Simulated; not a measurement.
# LiBr: single-point calculation

The run: single-point calculation of LiBr (Fm-3m, 2 atoms in the cell). Method and program: DFT, PBE, plane waves, PAW, no spin polarisation.

The structure derives from an entry of the Crystallography Open Database. The geometry comes from this level: r2SCAN. It belongs to a series of runs on one base structure; here: scf.n_extra_bands = 24. Figures and captions count atoms from 1; the log counts them from 0 in places.

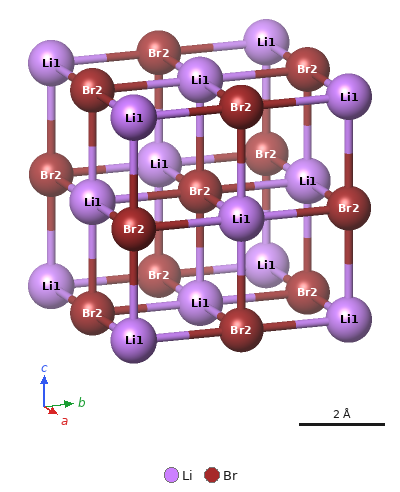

*The structure as given in the input (ball-and-stick view of the cell 4 times as large as that of the calculation, set on its symmetry axes, seen slightly off an axis; atoms are numbered from 1 in the order of the input). An atom can appear more than once, as a periodic image.*

Near neighbours in the periodic cell (some may lie outside the picture): Li has 6 Br at 2.74 Å; Br has 6 Li at 2.74 Å.

## Summary

| quantity | value |
| --- | --- |
| outcome | converged |
| space group (tolerance 0.01 Å) | Fm-3m (225) |
| electrons treated | 10 |
| free energy | −2990.9581 eV |
| Fermi energy | 2.146 eV |
| gap on the k-point mesh | 4.99 eV |
| pressure | 0.47 GPa |
| largest force (length of the vector) | under 0.001 eV/Å |
| hardware | 4 threads of Arm Neoverse N1, 112 GiB of memory available, shared host |
| wall time | 0.63 s (CPU time 1.8 s) |
| peak memory | 0.27 GiB |

## Remarks

Settings chosen away from the usual ones: scf.n_extra_bands = 24.

## Input file
```yaml
crystal:
  lattice:
    - [0.0, 2.7395485832, 2.7395485832]
    - [2.7395485832, 0.0, 2.7395485832]
    - [2.7395485832, 2.7395485832, 0.0]
  atoms:
    - { symbol: Li, position: [0.0, 0.0, 0.0] }
    - { symbol: Br, position: [0.5, 0.5, 0.5] }
kpoints:
  mp_grid: { grid: [6, 6, 6] }
hamiltonian:
  xc: pbe
scf:
  occupations: { method: fixed }
  n_extra_bands: 24
output:
  forces: true
  stress: true
  eigenvalues: true
```

Run as:
```bash
dft run input.yaml --threads 4 --pin off --max-ram 3686MiB --backend cpu --events-out ev --progress --plain --runs-dir out
```

## The program's output
```
scf.n_extra_bands = 24 over 5 filled bands (N_el = 10.0): the run solves 29 bands
Engine: dft, aarch64-unknown-linux-gnu
Pseudopotentials: kind: paw
Pseudopotential: Li, paw, valence charge 3, recommended cutoff 420 eV (normal), Li.paw
Pseudopotential: Br, paw, valence charge 7, recommended cutoff 420 eV (normal), Br.paw
Functional definition: PBE
  parameter kappa = 0.804
  parameter beta = 0.06672455060314922
  exchange = pbe_x(kappa = kappa, mu = beta*pi^2/3)
  correlation = pbe_c(beta = beta)
Crystal: 2 atoms, lattice volume = 41.121 Å³
Basis set: ecut = 420 eV, 821 PW (Γ), exchange–correlation on 54×54×54 points (8 copies of the dense FFT grid, shifted against one another)
Bands: 29, of which v1, the nominal top of the filled ones, is band 5 counted from 1 (4 counted from 0)
Symmetry: 48 space group operations
Space group: Fm-3m (ITA 225), of the structure as read, at distance tolerance 3.5e-5 Å
k-points: 16 of 216
Non-local potential: Li, projectors of the file, l = 0: 3, l = 1: 2, l = 2: 1
Non-local potential: Br, projectors of the file, l = 0: 2, l = 1: 2, l = 2: 2
PAW form: soft (Blöchl's): semilocal exchange-correlation on the pseudo side does not see the compensation charge
PAW one-centre angular grid: Li, 110 points (default); XC on 64 Gauss nodes
PAW one-centre angular grid: Br, 110 points (default); XC on 64 Gauss nodes
Initial density: superposition of atomic densities (neutral atoms: chi_scale 0, normalization atom), corrected by the library's trained network
Initial wavefunctions: pseudopotential atomic-orbital guess
Functional: x = pbe(κ = 0.804, μ = 0.2195149727645171), c = pbe(β = 0.06672455060314922)
SCF iter   1: F=—  HF=-2990.957993 eV  |F-HF|=—  |Δ(HF+E_count)|=         —  Δρ=8.70e-4  dr2=5.62e-4  ethr=1.77e-3  ⟨swp⟩=4.8  Hψ=1816  notcnv=0  defer=344
preconditioner: auto → none  [insulator: Δε(μ)=4.988 eV  Ē_g=27.072 eV  n_scr=8 (ndim 8)  ℏωp=16.4 eV  f_vac=0.000  ε∞_Penn≈1.4]
SCF iter   2: F=—  HF=-2990.958477 eV  |F-HF|=—  |Δ(HF+E_count)|=   4.84e-4  Δρ=1.26e-3  dr2=1.16e-3  ethr=5.62e-6  ⟨swp⟩=2.6  Hψ=695  notcnv=0  defer=348
SCF iter   3: F=—  HF=-2990.958213 eV  |F-HF|=—  |Δ(HF+E_count)|=   2.64e-4  Δρ=7.53e-4  dr2=4.31e-4  ethr=5.62e-6  ⟨swp⟩=1.6  Hψ=204  notcnv=0  defer=347
SCF iter   4: F=—  HF=-2990.958093 eV  |F-HF|=—  |Δ(HF+E_count)|=   1.21e-4  Δρ=2.97e-4  dr2=6.78e-5  ethr=4.31e-6  ⟨swp⟩=1.6  Hψ=200  notcnv=0  defer=338
SCF iter   5: F=—  HF=-2990.958084 eV  |F-HF|=—  |Δ(HF+E_count)|=   8.24e-6  Δρ=7.97e-5  dr2=4.81e-6  ethr=6.78e-7  ⟨swp⟩=2.1  Hψ=231  notcnv=0  defer=307
SCF iter   6: F=—  HF=-2990.958083 eV  |F-HF|=—  |Δ(HF+E_count)|=   1.22e-6  Δρ=4.25e-5  dr2=1.39e-6  ethr=4.81e-8  ⟨swp⟩=1.0  Hψ=171  notcnv=0  defer=304
SCF iter   7: F=—  HF=-2990.958083 eV  |F-HF|=—  |Δ(HF+E_count)|=   3.82e-7  Δρ=2.00e-5  dr2=3.07e-7  ethr=1.39e-8  ⟨swp⟩=1.1  Hψ=174  notcnv=0  defer=302
SCF iter   8: F=-2990.958083 eV  HF=-2990.958083 eV  |F-HF|=3.33e-8  |Δ(HF+E_count)|=   8.86e-8  Δρ=8.05e-6  dr2=4.96e-8  ethr=1.00e-9  ⟨swp⟩=11.4  Hψ=3402  notcnv=0
SCF 1 converged in 8 iterations: F = -2990.958083 eV  dr2 = 4.96e-8
  greatest PAW one-centre occupation: 1.000 electrons in one spin orbital (limit 2), on the Li atom at site 0 (counted from 0), in its partial waves of l = 0
```

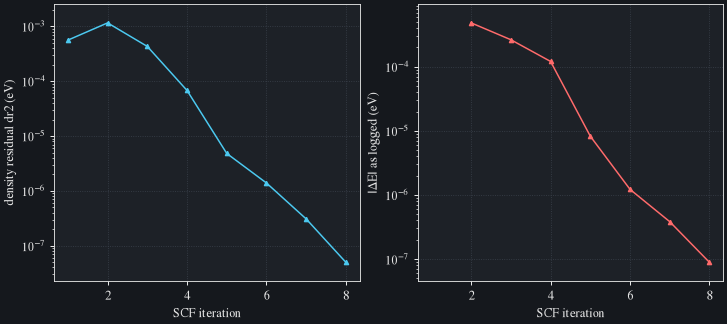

*Convergence of the self-consistent field: density residual dr2 and size of the energy change against the SCF iteration.*

The residual comes down, with one marked jump up, by a factor of about 2, at step 2.

```
SCF converged after 8 iterations
Free energy (F): -2990.958083 eV
Harris-Foulkes:  -2990.958083 eV  (|F-HF|=3.33e-8)
Internal energy: -2990.958083 eV  (E = F + TS)
E sigma→0 (E₀):  -2990.958083 eV
Fermi energy:    2.146309 eV
--- Per-component energies (eV) ---
  E_band       = -101.268406
  E_kinetic    = 155.774014
  E_local      = -309.873977  (includes V_loc(G=0)·N_el)
  E_nonlocal   = 37.138056
  E_hartree    = 79.219810
  E_xc         = -276.009818
  E_vxc        = -118.401894  (∫ρ·V_xc dr)
  E_paw        = -2267.628048  (= ΣΔE_a)
  E_vpaw       = -24.341867  (= ΣTr[D̂ρ^β])
  E_aug_tail   = 0.000011  (compensation charges beyond the density's cutoff)
  E_ewald      = -409.578131
  E_smearing   = -0.000000  (= −TS)
  E_closure    = -0.000000  (closes the sum)
  Σ components = -2990.958083   (vs F -2990.958083, Δ=0.00e0)
--- Forces (eV/Å), atoms counted from 1 ---
  atom   1  Li    -0.00000000     0.00000000    -0.00000000
  atom   2  Br     0.00000000     0.00000000    -0.00000000
  max |Σ_I F_I| component: 1.31e-30 eV/Å
--- Stress (GPa, compression-positive) ---
        0.471311       0.000000       0.000000
        0.000000       0.471311      -0.000000
       -0.000000      -0.000000       0.471311
  P = ⅓ Tr σ = 0.4713 GPa (4.713 kbar)
--- Band table (eV; the first three rows and the last of 16) ---
  k-point 0: bands = ["-42.2224", "-11.3270", "2.1463", "2.1463", "2.1463", "7.1374", "12.6695", "12.6695", "12.6695", "14.4353", "14.4353", "14.4353", "15.4081", "15.4081", "16.1022", "24.5494", "31.7664", "31.7664", "31.7665", "32.3638", "32.3638", "32.3638", "35.4644", "35.4644", "35.4644", "35.6400", "35.6400", "40.7841", "40.7841"]
  k-point 1: bands = ["-42.2221", "-11.2148", "1.1922", "2.0735", "2.0735", "7.9168", "11.7448", "12.1324", "12.1324", "13.7603", "13.7603", "14.9288", "18.1631", "18.1631", "18.4273", "24.0293", "27.9815", "27.9815", "28.2476", "33.0641", "33.0641", "34.3839", "34.3839", "35.7923", "36.0086", "37.1640", "37.1640", "39.2633", "41.4499"]
  k-point 2: bands = ["-42.2216", "-10.9728", "-0.2014", "1.9403", "1.9403", "8.0327", "10.7568", "10.7568", "12.7519", "15.4792", "15.6628", "15.6628", "21.2325", "21.9375", "21.9375", "23.0842", "23.3937", "23.3937", "27.6094", "31.9233", "31.9233", "34.2826", "34.2826", "34.8893", "35.5054", "35.5054", "36.6502", "36.6508", "40.5530"]
  k-point 15: bands = ["-42.2210", "-10.6480", "-0.4338", "0.4275", "0.9854", "9.3211", "10.4721", "11.9765", "12.7593", "15.3237", "17.4926", "19.5475", "19.8460", "22.7044", "22.7928", "24.1020", "25.4126", "25.9052", "26.1924", "27.7931", "28.9723", "30.9920", "31.8013", "32.2909", "32.3304", "34.5464", "36.4663", "36.5772", "37.9208"]
```

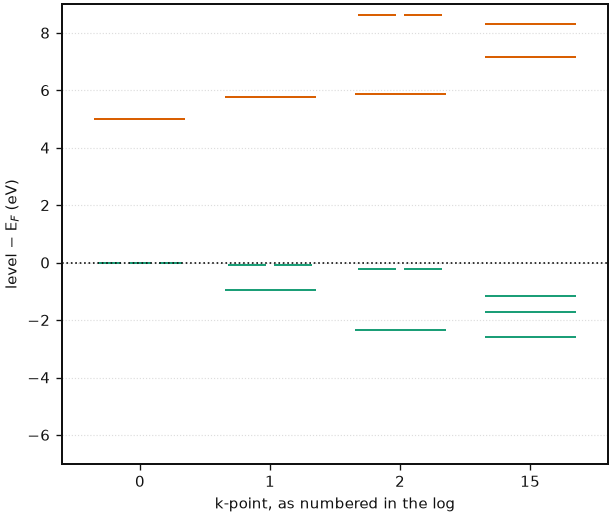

*Kohn–Sham levels near the Fermi level (dotted) at the few k-points that the log prints; levels within 0.02 eV of each other stand side by side.*

Among these points the highest filled and lowest empty levels are 4.99 eV apart, which is the gap on the mesh.
